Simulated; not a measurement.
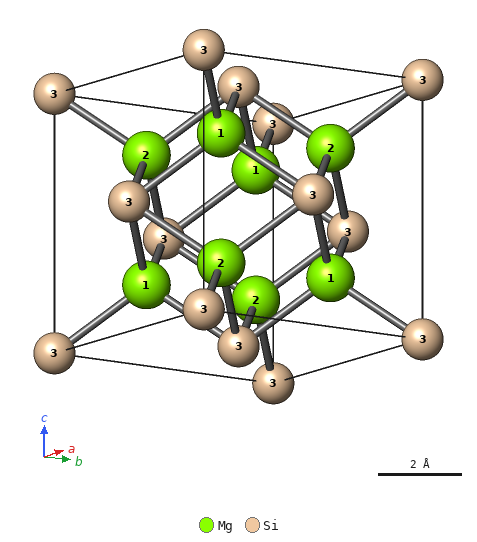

**Figure 1.** The structure (ball-and-stick view of the cell 4 times as large as that of the calculation, set on its symmetry axes, seen at an oblique angle; atoms are numbered from 1 in the order of the input). An atom can appear more than once, as a periodic image.

Single-point calculation, with input and output: Mg2Si

- system: Mg2Si (3 atoms in the cell)
- method: DFT PBE, scalar-relativistic, plane waves, PAW, no spin polarisation

The structure derives from an entry of the Crystallography Open Database. It belongs to a series of runs on one base structure; here: volume 21.796 Å³/atom. Figures and captions count atoms from 1; the log counts them from 0 in places.

## What the program printed
```
Engine: dft, x86_64-unknown-linux-gnu
Pseudopotentials: kind: paw
Pseudopotential: Mg, paw, valence charge 10, recommended cutoff 420 eV (normal), Mg.paw
Pseudopotential: Si, paw, valence charge 4, recommended cutoff 420 eV (normal), Si.paw
Functional definition: PBE
  parameter kappa = 0.804
  parameter beta = 0.06672455060314922
  exchange = pbe_x(kappa = kappa, mu = beta*pi^2/3)
  correlation = pbe_c(beta = beta)
Crystal: 3 atoms, lattice volume = 65.387 Å³
Basis set: ecut = 420 eV, 1243 PW (Γ), exchange–correlation on 64×64×64 points (8 copies of the dense FFT grid, shifted against one another)
Bands: 16, of which v1, the nominal top of the filled ones, is band 12 counted from 1 (11 counted from 0)
Symmetry: 48 space group operations
Space group: Fm-3m (ITA 225), of the structure as read, at distance tolerance 4.0e-5 Å
k-points: 47 of 1000
Non-local potential: Mg, projectors of the file, l = 0: 3, l = 1: 2, l = 2: 1
Non-local potential: Si, projectors of the file, l = 0: 2, l = 1: 2, l = 2: 2
PAW form: soft (Blöchl's): semilocal exchange-correlation on the pseudo side does not see the compensation charge
PAW one-centre angular grid: Mg, 110 points (default); XC on 64 Gauss nodes
PAW one-centre angular grid: Si, 110 points (default); XC on 64 Gauss nodes
Initial density: superposition of atomic densities (neutral atoms: chi_scale 0, normalization atom), corrected by the library's trained network
Initial wavefunctions: pseudopotential atomic-orbital guess
Functional: x = pbe(κ = 0.804, μ = 0.2195149727645171), c = pbe(β = 0.06672455060314922)
SCF iter   1: F=—  HF=-4483.900398 eV  |F-HF|=—  |Δ(HF+E_count)|=         —  Δρ=4.13e-3  dr2=2.99e-2  ethr=1.77e-3  ⟨swp⟩=5.6  Hψ=3798  notcnv=0
preconditioner: auto → none  [insulator: Δε(μ)=0.154 eV  Ē_g=6.925 eV  σ=0.050 eV  W_gap=0.97  n_scr=14 (ndim 8)  ℏωp=13.0 eV  f_vac=0.012  D(μ)=0.01/eV (n_scr^D=0)  ε∞_Penn≈4.5]
SCF iter   2: F=—  HF=-4483.890663 eV  |F-HF|=—  |Δ(HF+E_count)|=   9.74e-3  Δρ=1.04e-3  dr2=7.81e-4  ethr=1.25e-4  ⟨swp⟩=2.0  Hψ=1448  notcnv=0
SCF iter   3: F=—  HF=-4483.890753 eV  |F-HF|=—  |Δ(HF+E_count)|=   8.97e-5  Δρ=4.68e-4  dr2=1.77e-4  ethr=3.25e-6  ⟨swp⟩=1.1  Hψ=755  notcnv=0
SCF iter   4: F=—  HF=-4483.890792 eV  |F-HF|=—  |Δ(HF+E_count)|=   3.87e-5  Δρ=2.00e-5  dr2=2.46e-7  ethr=7.36e-7  ⟨swp⟩=1.6  Hψ=782  notcnv=0
SCF iter   5: F=—  HF=-4483.890779 eV  |F-HF|=—  |Δ(HF+E_count)|=   1.30e-5  Δρ=4.60e-6  dr2=1.02e-8  ethr=1.03e-9  ⟨swp⟩=2.3  Hψ=1057  notcnv=0
SCF iter   6: F=-4483.890779 eV  HF=-4483.890779 eV  |F-HF|=1.18e-10  |Δ(HF+E_count)|=   8.97e-9  Δρ=5.14e-7  dr2=2.82e-10  ethr=4.27e-11  ⟨swp⟩=2.0  Hψ=2386  notcnv=0
SCF 1 converged in 6 iterations: F = -4483.890779 eV  dr2 = 2.82e-10
  greatest PAW one-centre occupation: 1.000 electrons in one spin orbital (limit 2), on the Mg atom at site 1 (counted from 0), in its partial waves of l = 0
```

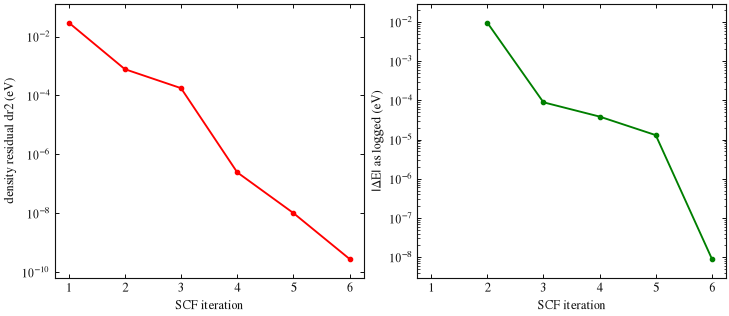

**Figure 2.** Convergence of the self-consistent field: density residual dr2 and size of the energy change against the SCF iteration. The residual falls at every step.

```
SCF converged after 6 iterations
Free energy (F): -4483.890779 eV
Harris-Foulkes:  -4483.890779 eV  (|F-HF|=1.18e-10)
Internal energy: -4483.890778 eV  (E = F + TS)
E sigma→0 (E₀):  -4483.890778 eV
Entropy (-TS):   -0.000001 eV (-0.000 meV/atom)
Fermi energy:    5.824821 eV
--- Per-component energies (eV) ---
  E_band       = -708.561777
  E_kinetic    = 190.046902
  E_local      = -3415.693480  (includes V_loc(G=0)·N_el)
  E_nonlocal   = 216.810933
  E_hartree    = 1239.793536
  E_xc         = -112.410853
  E_vxc        = -120.591552  (∫ρ·V_xc dr)
  E_paw        = -1097.670917  (= ΣΔE_a)
  E_vpaw       = -58.721839  (= ΣTr[D̂ρ^β])
  E_aug_tail   = -0.000000  (compensation charges beyond the density's cutoff)
  E_ewald      = -1504.766899
  E_smearing   = -0.000001  (= −TS)
  E_closure    = -0.000000  (closes the sum)
  Σ components = -4483.890779   (vs F -4483.890779, Δ=0.00e0)
--- Forces (eV/Å), atoms counted from 1 ---
  atom   1  Mg    -0.00000000     0.00000000     0.00000000
  atom   2  Mg    -0.00000000     0.00000000     0.00000000
  atom   3  Si    -0.00000000     0.00000000    -0.00000000
  max |Σ_I F_I| component: 1.11e-16 eV/Å
--- Stress (GPa, compression-positive) ---
       -0.748357       0.000000       0.000000
        0.000000      -0.748357      -0.000000
        0.000000      -0.000000      -0.748357
  P = ⅓ Tr σ = -0.7484 GPa (-7.484 kbar)
--- Band table (eV; the first three rows and the last of 47) ---
  k-point 0: bands = ["-70.2400", "-70.2372", "-36.9989", "-36.9989", "-36.9989", "-36.9856", "-36.9856", "-36.9856", "-3.3112", "5.7072", "5.7072", "5.7072", "7.4635", "8.2562", "8.2562", "8.2562"]
  k-point 1: bands = ["-70.2399", "-70.2372", "-36.9986", "-36.9986", "-36.9986", "-36.9859", "-36.9859", "-36.9859", "-3.2227", "4.8833", "5.6046", "5.6046", "7.7139", "8.4414", "8.4414", "8.6493"]
  k-point 2: bands = ["-70.2397", "-70.2374", "-36.9978", "-36.9977", "-36.9977", "-36.9870", "-36.9869", "-36.9869", "-2.9654", "3.5834", "5.3904", "5.3904", "7.4565", "8.7161", "8.7161", "9.8529"]
  k-point 46: bands = ["-70.2387", "-70.2384", "-37.0018", "-37.0012", "-36.9949", "-36.9899", "-36.9838", "-36.9833", "-1.3374", "1.8685", "2.5054", "3.1595", "7.9157", "8.3429", "10.0871", "10.1493"]
```

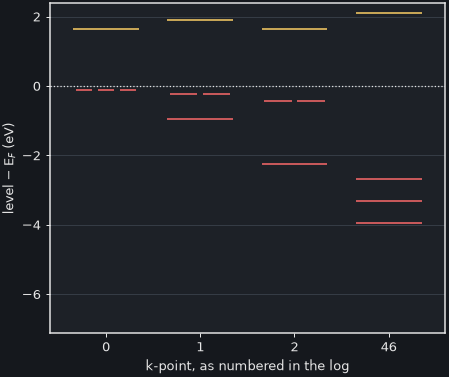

**Figure 3.** Kohn–Sham levels near the Fermi level (dotted) at the few k-points that the log prints; levels within 0.02 eV of each other stand side by side. Among these points the highest filled and lowest empty levels are 1.75 eV apart; the gap on the full mesh, 0.24 eV, has an edge at a point that isn't printed.

This output came from the following input.

## Input
```yaml
crystal:
  lattice:
    - [0.0, 3.1975670685, 3.1975670685]
    - [3.1975670685, 0.0, 3.1975670685]
    - [3.1975670685, 3.1975670685, 0.0]
  atoms:
    - { symbol: Mg, position: [0.25, 0.25, 0.25] }
    - { symbol: Mg, position: [0.75, 0.75, 0.75] }
    - { symbol: Si, position: [0.0, 0.0, 0.0] }
basis:
  ecutwfc: 420
  ecutrho_ratio: 4
kpoints:
  mp_grid: { grid: [10, 10, 10] }
hamiltonian:
  xc: pbe
scf:
  occupations: { method: gaussian, width: 0.05 }
output:
  forces: true
  stress: true
  eigenvalues: true
```

Launched with:
```bash
dft run input.yaml --threads 8 --pin off --max-ram 15360MiB --backend cpu --events-out ev --progress --plain --runs-dir out
```

## Key numbers

- outcome: converged
- space group (tolerance 0.01 Å): Fm-3m (225)
- electrons treated: 24
- free energy: −4483.8908 eV
- Fermi energy: 5.825 eV
- gap on the k-point mesh: 0.24 eV
- pressure: −0.75 GPa
- largest force (length of the vector): under 0.001 eV/Å
- hardware: 8 threads of AMD EPYC (Zen 5), 32 GiB of memory available, shared host
- wall time: 1.1 s (CPU time 2.1 s)
- peak memory: 0.44 GiB
